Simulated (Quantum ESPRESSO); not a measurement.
## How uniaxial strain moves the moments of HoS

Aim: follow moments and order energies of HoS with uniaxial strain.

Main program and level: Quantum ESPRESSO 7.5; PBE with U = 4.8 eV on Ho f (atomic projectors); plane waves with SSSP 1.3 efficiency PBE potentials, no spin-orbit coupling.

## Step 1: Set-up

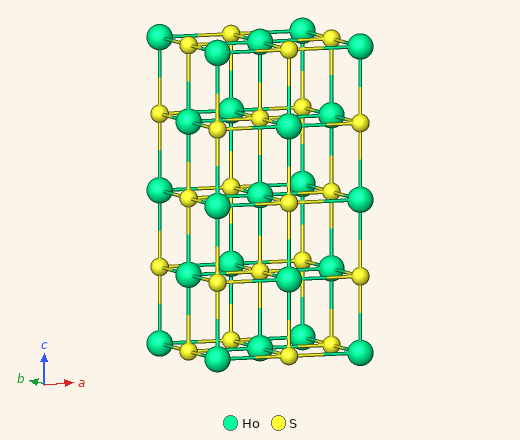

The cell as given, slightly off an axis (holmium green, sulfur yellow). 1×1×2 cells are drawn. This picture shows the conventional cell, with its axes. Some periodic images of atoms are drawn too.

The cell comes from the Crystallography Open Database.

## Step 2: Factor along z 0.94, ferro +

Lengths along Cartesian z scale by the factor. Atoms keep their fractional places. Seeded atoms are those given a starting moment.

Contents of pw.in:

```
&CONTROL
  calculation = 'scf'
  prefix = 'pwscf'
  outdir = './tmp'
  pseudo_dir = './pseudo'
  disk_io = 'nowf'
  tprnfor = .true.
  tstress = .true.
/
&SYSTEM
  ibrav = 0
  nat = 2
  ntyp = 2
  ecutwfc = 50
  ecutrho = 400
  nbnd = 22
  occupations = 'smearing'
  smearing = 'fd'
  degauss = 0.00073499
  nspin = 2
  starting_magnetization(1) = 0.1905
  starting_magnetization(2) = 0
/
&ELECTRONS
  conv_thr = 4d-09
  electron_maxstep = 150
  mixing_beta = 0.3
/
ATOMIC_SPECIES
Ho    164.9303 Ho.paw.z_21.atompaw.wentzcovitch.v1.2.upf
S      32.0600 s_pbe_v1.4.uspp.F.UPF
CELL_PARAMETERS angstrom
   0.0000000000    2.7325000000    2.5685500000
   2.7325000000    0.0000000000    2.5685500000
   2.7325000000    2.7325000000    0.0000000000
ATOMIC_POSITIONS crystal
Ho      0.0000000000    0.0000000000    0.0000000000
S       0.5000000000    0.5000000000    0.5000000000
K_POINTS automatic
8 8 8 0 0 0
HUBBARD {atomic}
U Ho-4f 4.8000
```

On the command line:

```console
$ OMP_NUM_THREADS=1 mpirun -n 2 pw.x -nk 2 -in pw.in > pw.out
```

What it wrote:

```text
Program PWSCF v.7.5 starts

     file Ho.paw.z_21.atompaw.wentzcovitch.v1.2.upf: wavefunction(s)  6S 0P 5D 0D 4F 0F renormalized
     Message from routine setup:
     using ibrav=0 with symmetry is DISCOURAGED, use correct ibrav instead

     K-points division:     npool     =       2
     Subspace diagonalization in iterative solution of the eigenvalue problem:

     bravais-lattice index     =            0
     lattice parameter (alat)  =       7.0869  a.u.
     unit-cell volume          =     258.8421 (a.u.)^3
     number of atoms/cell      =            2
     number of atomic types    =            2
     number of electrons       =        27.00
     number of Kohn-Sham states=           22
     kinetic-energy cutoff     =      50.0000  Ry
     charge density cutoff     =     400.0000  Ry
     scf convergence threshold =      4.0E-09
     mixing beta               =       0.3000
     number of iterations used =            8  plain     mixing
     Exchange-correlation=  SLA  PW   PBX  PBC
                           (   1   4   3   4   0   0   0)
     Hubbard projectors: atomic
     Hubbard parameters of DFT+U (Dudarev formulation) in eV:
     U(Ho-4f) =  4.8000

     Internal variables: lda_plus_u =T, lda_plus_u_kind = 0

     Internal variables: orbital_resolved =F, hub_pot_fix =F, apply_U = F

     celldm(1)=   7.086852  celldm(2)=   0.000000  celldm(3)=   0.000000
     celldm(4)=   0.000000  celldm(5)=   0.000000  celldm(6)=   0.000000

     crystal axes: (cart. coord. in units of alat)
               a(1) = (   0.000000   0.728628   0.684910 )
               a(2) = (   0.728628   0.000000   0.684910 )
               a(3) = (   0.728628   0.728628   0.000000 )

     reciprocal axes: (cart. coord. in units 2 pi/alat)
               b(1) = ( -0.686222  0.686222  0.730023 )
               b(2) = (  0.686222 -0.686222  0.730023 )
               b(3) = (  0.686222  0.686222 -0.730023 )

     PseudoPot. # 1 for Ho read from file:
     Ho.paw.z_21.atompaw.wentzcovitch.v1.2.upf
     Pseudo is Projector augmented-wave + core cor, Zval = 21.0

     PseudoPot. # 2 for S  read from file:
     s_pbe_v1.4.uspp.F.UPF
     Pseudo is Ultrasoft + core correction, Zval =  6.0

     atomic species   valence    mass     pseudopotential
     Ho               21.00   164.93030     Ho( 1.00)
     S                 6.00    32.06000     S ( 1.00)

     Starting magnetic structure
     atomic species   magnetization
     Ho              0.191
     S               0.000

     16 Sym. Ops., with inversion, found

   Cartesian axes

     site n.     atom                  positions (alat units)
         1        Ho     tau(   1) = (   0.0000000   0.0000000   0.0000000  )
         2        S      tau(   2) = (   0.7286277   0.7286277   0.6849100  )

     number of k points=    59  Fermi-Dirac smearing, width (Ry)=  0.0007
                       cart. coord. in units 2pi/alat
        k(    1) = (   0.0000000   0.0000000   0.0000000), wk =   0.0019531
        k(    2) = (   0.0857777   0.0857777  -0.0912529), wk =   0.0156250
        k(    3) = (   0.1715554   0.1715554  -0.1825057), wk =   0.0156250
        k(    4) = (   0.2573331   0.2573331  -0.2737586), wk =   0.0156250
        k(    5) = (  -0.3431108  -0.3431108   0.3650115), wk =   0.0078125
        [... 54 further k-points ...]

     Dense  grid:    34955 G-vectors     FFT dimensions: (  45,  45,  48)

     Smooth grid:    12345 G-vectors     FFT dimensions: (  32,  32,  36)

     Generating pointlists ...
     new r_m :   0.2825 (alat units)  2.0022 (a.u.) for type    1
     new r_m :   0.2825 (alat units)  2.0022 (a.u.) for type    2

     Initial potential from superposition of free atoms

     starting charge      26.9957, renormalised to      27.0000

     STARTING HUBBARD OCCUPATIONS:

     =================== HUBBARD OCCUPATIONS ===================
     ------------------------ ATOM    1 ------------------------
     Tr[ns(  1)] (up, down, total) =   7.00000  3.00000 10.00000
     Atomic magnetic moment for atom   1 =   4.00000
     [... lines left out ...]
     Number of occupied Hubbard levels =   10.0000

     Atomic wfc used for Hubbard projectors are NOT orthogonalized

     Starting wfcs are   36 randomized atomic wfcs
     Checking if some PAW data can be deallocated...

     Self-consistent Calculation

     iteration #  1     ecut=    50.00 Ry     beta= 0.30
     Davidson diagonalization with overlap
     ethr =  1.00E-02,  avg # of iterations =  6.7

     =================== HUBBARD OCCUPATIONS ===================
     ------------------------ ATOM    1 ------------------------
     Tr[ns(  1)] (up, down, total) =   7.00831  4.06561 11.07391
     Atomic magnetic moment for atom   1 =   2.94270
     [... lines left out ...]
     Number of occupied Hubbard levels =   11.0739

     total energy              =    -853.48167559 Ry
     estimated scf accuracy    <       0.36008007 Ry

     total magnetization       =     3.03 Bohr mag/cell
     absolute magnetization    =     3.09 Bohr mag/cell

     iteration #  2     ecut=    50.00 Ry     beta= 0.30
     Davidson diagonalization with overlap
     ethr =  1.33E-03,  avg # of iterations =  2.5

     total energy              =    -853.63843902 Ry
     estimated scf accuracy    <       0.98526614 Ry

     total magnetization       =     4.43 Bohr mag/cell
     absolute magnetization    =     4.49 Bohr mag/cell

     [... further iterations left out ...]

     iteration # 24     ecut=    50.00 Ry     beta= 0.30
     Davidson diagonalization with overlap
     ethr =  2.18E-10,  avg # of iterations =  3.4

     total energy              =    -853.88220986 Ry
     estimated scf accuracy    <       0.00000007 Ry

     total magnetization       =     3.33 Bohr mag/cell
     absolute magnetization    =     3.42 Bohr mag/cell

     iteration # 25     ecut=    50.00 Ry     beta= 0.30
     Davidson diagonalization with overlap
     ethr =  2.18E-10,  avg # of iterations =  2.0

     Magnetic moment per site  (integrated on atomic sphere of radius R)
     atom   1 (R=0.283)  charge= 18.1188  magn=  3.3507
     atom   2 (R=0.283)  charge=  4.7328  magn= -0.0103

     End of self-consistent calculation

     =================== HUBBARD OCCUPATIONS ===================
     ------------------------ ATOM    1 ------------------------
     Tr[ns(  1)] (up, down, total) =   6.98488  3.62593 10.61081
     Atomic magnetic moment for atom   1 =   3.35894
     [... lines left out ...]
     Number of occupied Hubbard levels =   10.6108

     Number of k-points >= 100: set verbosity='high' to print the bands.

     the Fermi energy is    15.1035 ev

!    total energy              =    -853.88220997 Ry
     estimated scf accuracy    <          4.2E-10 Ry
     smearing contrib. (-TS)   =      -0.00004984 Ry
     internal energy E=F+TS    =    -853.88216012 Ry

     The total energy is F=E-TS. E is the sum of the following terms:
     one-electron contribution =    -197.31990204 Ry
     hartree contribution      =     110.67579843 Ry
     xc contribution           =     -39.40061243 Ry
     ewald contribution        =    -243.13711263 Ry
     Hubbard energy            =       0.06081007 Ry
     one-center paw contrib.   =    -484.76114153 Ry

     total magnetization       =     3.33 Bohr mag/cell
     absolute magnetization    =     3.42 Bohr mag/cell

     convergence has been achieved in  25 iterations

     Forces acting on atoms (cartesian axes, Ry/au):

     atom    1 type  1   force =     0.00000000    0.00000000    0.00000000
     atom    2 type  2   force =     0.00000000   -0.00000000    0.00000000

     Total force =     0.000000     Total SCF correction =     0.000000

     Computing stress (Cartesian axis) and pressure

          total   stress  (Ry/bohr**3)                   (kbar)     P=      176.10
   0.00069188   0.00000000  -0.00000000          101.78        0.00       -0.00
   0.00000000   0.00069188   0.00000000            0.00      101.78        0.00
  -0.00000000  -0.00000000   0.00220748           -0.00       -0.00      324.73

=------------------------------------------------------------------------------=
   JOB DONE.
=------------------------------------------------------------------------------=
```

Elapsed: 84 s, on 2 MPI ranks of Intel Xeon 6975P-C (Granite Rapids), shared host; peak memory 0.56 GiB; 2.8 min of CPU time.

Spin moment in the atom's sphere by atom:

| atom | spin moment in the atom's sphere (μB) |
| --- | --- |
| Ho1 | 3.35 |
| S2 | -0.01 |

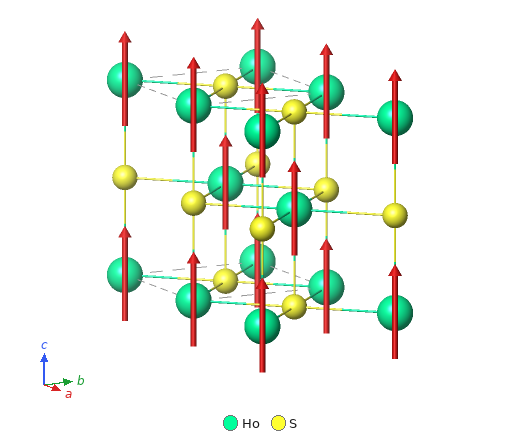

Spin moment in the atom's sphere as arrows, the longest 3.35 μB. Up and down stand for the sign. Arrows give size and sign along the axis of quantisation, drawn up and down the page. 2×1×1 conventional cells are drawn. Some periodic images of atoms are drawn too.

Numbers from this step:

```
smearing term TS       : 6.78e-4 eV
pressure               : 17.61 GPa
magnetization          : 3.332 μB
absolute magnetization : 3.422 μB
final state            : ferromagnetic
```

## Step 3: Factor along z 0.94, antiferro q=(0,1/2,1/2) +-

The wavevector q is in fractions of the reciprocal vectors of the crystal's primitive cell, as the cells of these inputs are built from it; moments change sign between cells as cos(2π q·R).

Contents of pw.in:

```
&CONTROL
  calculation = 'scf'
  prefix = 'pwscf'
  outdir = './tmp'
  pseudo_dir = './pseudo'
  disk_io = 'nowf'
  tprnfor = .true.
  tstress = .true.
/
&SYSTEM
  ibrav = 0
  nat = 4
  ntyp = 3
  ecutwfc = 50
  ecutrho = 400
  nbnd = 36
  occupations = 'smearing'
  smearing = 'fd'
  degauss = 0.00073499
  nspin = 2
  starting_magnetization(1) = 0.1905
  starting_magnetization(2) = -0.1905
  starting_magnetization(3) = 0
/
&ELECTRONS
  conv_thr = 8d-09
  electron_maxstep = 150
  mixing_beta = 0.3
/
ATOMIC_SPECIES
Ho1   164.9303 Ho.paw.z_21.atompaw.wentzcovitch.v1.2.upf
Ho2   164.9303 Ho.paw.z_21.atompaw.wentzcovitch.v1.2.upf
S      32.0600 s_pbe_v1.4.uspp.F.UPF
CELL_PARAMETERS angstrom
   0.0000000000    2.7325000000    2.5685500000
   5.4650000000    0.0000000000    5.1371000000
   5.4650000000    2.7325000000    2.5685500000
ATOMIC_POSITIONS crystal
Ho1     0.0000000000    0.0000000000    0.0000000000
Ho2     0.0000000000    0.5000000000    0.0000000000
S       0.5000000000    0.0000000000    0.5000000000
S       0.5000000000    0.5000000000    0.5000000000
K_POINTS automatic
8 4 8 0 0 0
HUBBARD {atomic}
U Ho1-4f 4.8000
U Ho2-4f 4.8000
```

What it wrote:

```text
     [... lines left out ...]
Program PWSCF v.7.5 starts
     [... lines left out ...]
     number of atoms/cell      =            4
     [... lines left out ...]
     number of electrons       =        54.00
     number of Kohn-Sham states=           36
     kinetic-energy cutoff     =      50.0000  Ry
     charge density cutoff     =     400.0000  Ry
     scf convergence threshold =      8.0E-09
     [... lines left out ...]
      8 Sym. Ops., with inversion, found
     [... lines left out ...]
     number of k points=    55  Fermi-Dirac smearing, width (Ry)=  0.0007
     [... lines left out ...]
     iteration # 66     ecut=    50.00 Ry     beta= 0.30
     [... lines left out ...]
[key lines of the parts left out:]
total energy              =   -1707.81087657 Ry
total magnetization       =     0.60 Bohr mag/cell
```

The job ended after 12 min (2 MPI ranks; peak memory 1.1 GiB).

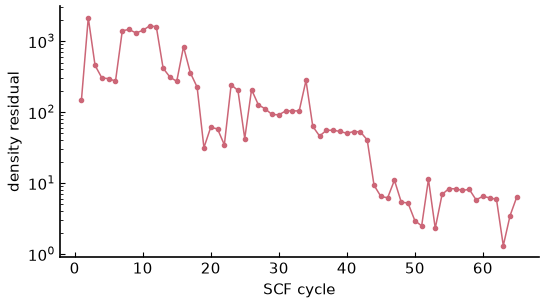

Residual by cycle in this run.

The run was cut off at its time limit.

After 65 cycles the residual stands at 6.4.

## Step 4: Factor along z 0.94, no spin polarisation

Contents of pw.in:

```
&CONTROL
  calculation = 'scf'
  prefix = 'pwscf'
  outdir = './tmp'
  pseudo_dir = './pseudo'
  disk_io = 'nowf'
  tprnfor = .true.
  tstress = .true.
/
&SYSTEM
  ibrav = 0
  nat = 2
  ntyp = 2
  ecutwfc = 50
  ecutrho = 400
  nbnd = 20
  occupations = 'smearing'
  smearing = 'fd'
  degauss = 0.00073499
/
&ELECTRONS
  conv_thr = 4d-09
  electron_maxstep = 150
  mixing_beta = 0.3
/
ATOMIC_SPECIES
Ho    164.9303 Ho.paw.z_21.atompaw.wentzcovitch.v1.2.upf
S      32.0600 s_pbe_v1.4.uspp.F.UPF
CELL_PARAMETERS angstrom
   0.0000000000    2.7325000000    2.5685500000
   2.7325000000    0.0000000000    2.5685500000
   2.7325000000    2.7325000000    0.0000000000
ATOMIC_POSITIONS crystal
Ho      0.0000000000    0.0000000000    0.0000000000
S       0.5000000000    0.5000000000    0.5000000000
K_POINTS automatic
8 8 8 0 0 0
HUBBARD {atomic}
U Ho-4f 4.8000
```

What it wrote:

```text
     [... lines left out ...]
Program PWSCF v.7.5 starts
     [... lines left out ...]
     number of atoms/cell      =            2
     [... lines left out ...]
     number of electrons       =        27.00
     number of Kohn-Sham states=           20
     kinetic-energy cutoff     =      50.0000  Ry
     charge density cutoff     =     400.0000  Ry
     scf convergence threshold =      4.0E-09
     [... lines left out ...]
     16 Sym. Ops., with inversion, found
     [... lines left out ...]
     number of k points=    59  Fermi-Dirac smearing, width (Ry)=  0.0007
     [... lines left out ...]
     iteration # 41     ecut=    50.00 Ry     beta= 0.30
     [... lines left out ...]
     Tr[ns(  1)] =  10.74915
     [... lines left out ...]
     the Fermi energy is    14.7621 ev
!    total energy              =    -853.58150326 Ry
     estimated scf accuracy    <          8.2E-11 Ry
     smearing contrib. (-TS)   =      -0.00038906 Ry
     [... lines left out ...]
     convergence has been achieved in  41 iterations
     [... lines left out ...]
     Total force =     0.000000     Total SCF correction =     0.000000
     [... lines left out ...]
          total   stress  (Ry/bohr**3)                   (kbar)     P=      180.48
     [... lines left out ...]
```

The job ended after 70 s (2 MPI ranks; peak memory 0.49 GiB).

Read from the output:

```yaml
smearing_term_ts: 0.005293 eV
pressure: 18.05 GPa
final_state: non-magnetic (no spin polarisation)
```

## Step 5: Factor along z 1.03, no spin polarisation

Changes to pw.in since step 4:

```diff
@@ -29,4 +29,4 @@
 CELL_PARAMETERS angstrom
-   0.0000000000    2.7325000000    2.5685500000
-   2.7325000000    0.0000000000    2.5685500000
+   0.0000000000    2.7325000000    2.8144750000
+   2.7325000000    0.0000000000    2.8144750000
    2.7325000000    2.7325000000    0.0000000000
```

What it wrote:

```text
     [... lines left out ...]
Program PWSCF v.7.5 starts
     [... lines left out ...]
     number of atoms/cell      =            2
     [... lines left out ...]
     number of electrons       =        27.00
     number of Kohn-Sham states=           20
     kinetic-energy cutoff     =      50.0000  Ry
     charge density cutoff     =     400.0000  Ry
     scf convergence threshold =      4.0E-09
     [... lines left out ...]
     16 Sym. Ops., with inversion, found
     [... lines left out ...]
     number of k points=    59  Fermi-Dirac smearing, width (Ry)=  0.0007
     [... lines left out ...]
     iteration # 22     ecut=    50.00 Ry     beta= 0.30
     [... lines left out ...]
[key lines of the parts left out:]
total energy              =    -853.50871728 Ry
```

Wall time 38 s (2 MPI ranks); peak memory 0.52 GiB.

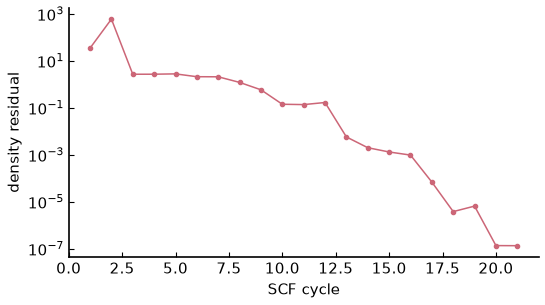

Residual by cycle in this run.

The run was cut off at its time limit.

After 21 cycles the residual stands at 1.3e-7.

## Step 6: All points

The runs not shown differ from these in the moved quantity alone.

States, by row:

| c axis | ferro + | antiferro q=(0,1/2,1/2) +- | no spin polarisation |
| --- | --- | --- | --- |
| 0.94 | ferromagnetic | - | non-magnetic |
| 0.97 | ferromagnetic | - | non-magnetic |
| 1 | - | - | non-magnetic |
| 1.03 | ferromagnetic | - | - |
| 1.06 | ferromagnetic | - | - |

The largest site moment by c axis:

| c axis (factor) | largest site moment (μB) |
| --- | --- |
| 0.9400 | 3.35 |
| 0.9700 | 3.33 |
| 1.0000 | - |
| 1.0300 | 3.31 |
| 1.0600 | 3.29 |

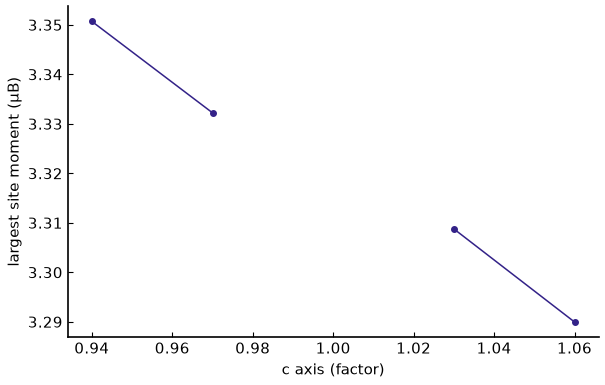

Largest site moment against c axis.

Table of energy less that of the parallel start by c axis:

| c axis (factor) | energy less that of the parallel start (meV a seeded atom) |
| --- | --- |
| 0.9400 | 4091 |
| 0.9700 | 5375 |
| 1.0000 | - |
| 1.0300 | - |
| 1.0600 | - |

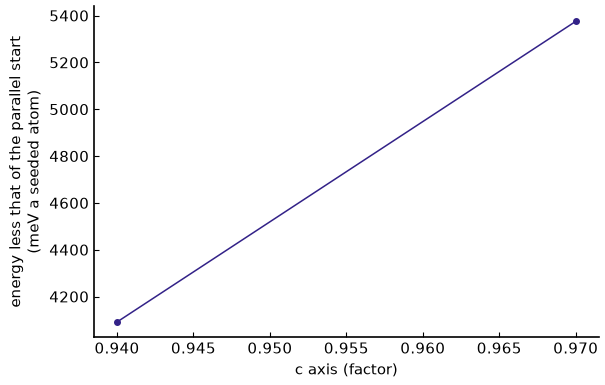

Energy less that of the parallel start against c axis.

The energy over the lowest by c axis; values in meV an atom:

| c axis (factor) | ferro + | no spin polarisation |
| --- | --- | --- |
| 0.9400 | 168 | 2214 |
| 0.9700 | 74.6 | 2762 |
| 1.0000 | - | 2722 |
| 1.0300 | 0.651 | - |
| 1.0600 | 0 | - |

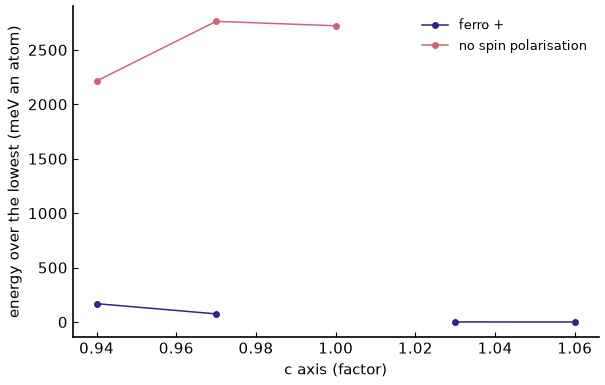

Energy over the lowest, plotted against c axis.

## Step 7: Summary of results

- moment, parallel start: 3.29 to 3.35 μB
- states met from these starts: ferromagnetic

In words: The moment of the parallel start goes from 3.35 μB at 0.94 to 3.29 μB at 1.06. The net moment of the cell goes from 3.33 to 3.26 μB. The radius of the spheres follows the nearest distance, so part of the change of the site moments is the spheres'. No run of the start antiferro q=(0,1/2,1/2) +- finished, so no opposed order was had. Dashes mark runs that did not finish or were not started for lack of time. Open 4f shells have many stationary orbital fillings, so the state need not be the lowest, and spin-only moments miss the orbital part. Degenerate orbitals of a corrected shell are partly filled. Whether a state of lower symmetry lies under this one was not tested; under a U it often does.

[Logs and program files are shortened in this print: banners, set-up blocks, solver, clock and traceback lines can be left out without a mark of their own.]

[Logs are printed without paths, hosts, clocks, repeated set-up lines and the standing remarks that a program may print on its own settings, such as how far it seeks lower states.]

[Hosts, paths, dates, database ids (printed as entryN), source tags and the programs' standing remarks are cut or masked in the printed files.]

[Where a cell is said to come from a database of computed structures, the database is the Materials Project.]
